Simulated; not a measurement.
## GaP (F-43m): free strain along [-110] against strain, fitted and tested on a withheld row

System: GaP (F-43m), 1 P and 1 Ga in the cell. From the study “GaP (F-43m): modes against uniaxial strain along [110]”.

Method: DFT PBE, scalar-relativistic, plane waves, PAW; PAW set soft_1. Settings shared by all rows: cutoff 420 eV. Only the zone centre was solved, so an instability at another wavevector cannot show here.

Stress is positive in compression; energies are extrapolated to zero smearing, and E0 is that at rest; the edges not held and the atoms are relaxed in each cell.

Results; the value marked ? is withheld:

| strain (%) | free strain along [-110] (%) |
| --- | --- |
| -4 | 0.1031 |
| -3 | 0.0747 |
| -2 | 0.0488 |
| -1 | 0.0220 |
| 0 | 0.0000 |
| 1 | -0.0132 |
| 2 | -0.0267 |
| 3 | ? |
| 4 | -0.0433 |

Q: What free strain along [-110] should the row at strain = 3 % hold? Fit a suitable law to the other rows.

**Law.** A free edge answers a strain in proportion at first, so a cubic holds the ratio and its change. In symbols, y = c0 + c1 x + c2 x² + c3 x³, both in %, with free strain along [-110] in %.

**Fit.** Least squares on 8 rows gives c0 = 0.0026166, c1 = -0.018792, c2 = 0.001742 and c3 = 2.7725e-5.

```
strain (%)  computed       fit  computed − fit
        -4    0.1031   0.10388        -0.00078
        -3    0.0747   0.07392         0.00078
        -2    0.0488   0.04695         0.00185
        -1    0.0220   0.02312        -0.00112
         0    0.0000   0.00262        -0.00262
         1   -0.0132  -0.01441         0.00121
         2   -0.0267  -0.02778         0.00108
         4   -0.0433  -0.04290        -0.00039
```

At zero strain the ratio is −c1 = 0.0188, the Poisson ratio for this pair of directions.

**Prediction.** At strain = 3 % the law predicts -0.03733 %. The computed value is -0.0367 %, 0.00063 above the prediction (1.7 % of it). The row lies between fitted rows, so this is an interpolation. The miss is smaller than the rms residual of the fit, 0.00139.

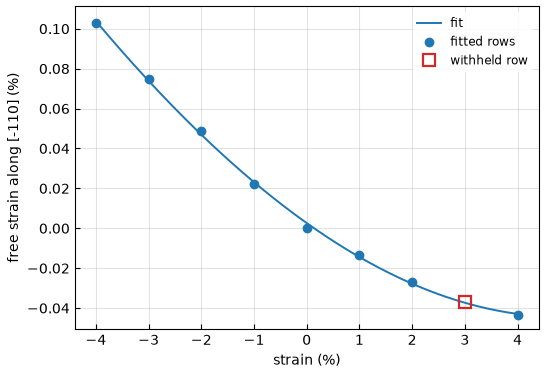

The rows, the fitted law and the withheld row.

Measured cost of this study's runs, whether or not they are used above (PBE, GaP, 2 atoms, cutoff 420 eV), all on 4 threads of Arm Neoverse V1, shared host:

| run | k-mesh | runs | wall time |
| --- | --- | --- | --- |
| cell relaxation | 8×8×8 | 1 | 2.5 s |
| cell relaxation | 12×12×12 | 9 | 2.8 to 25 s each |
| DFPT phonons | 12×12×12 | 9 | 30 to 34 s each |

[Logs are printed without paths, hosts, clocks, repeated set-up lines and the standing remarks that a program may print on its own settings, such as how far it seeks lower states.]

[Hosts, paths, dates, database ids (printed as entryN), source tags and the programs' standing remarks are cut or masked in the printed files.]
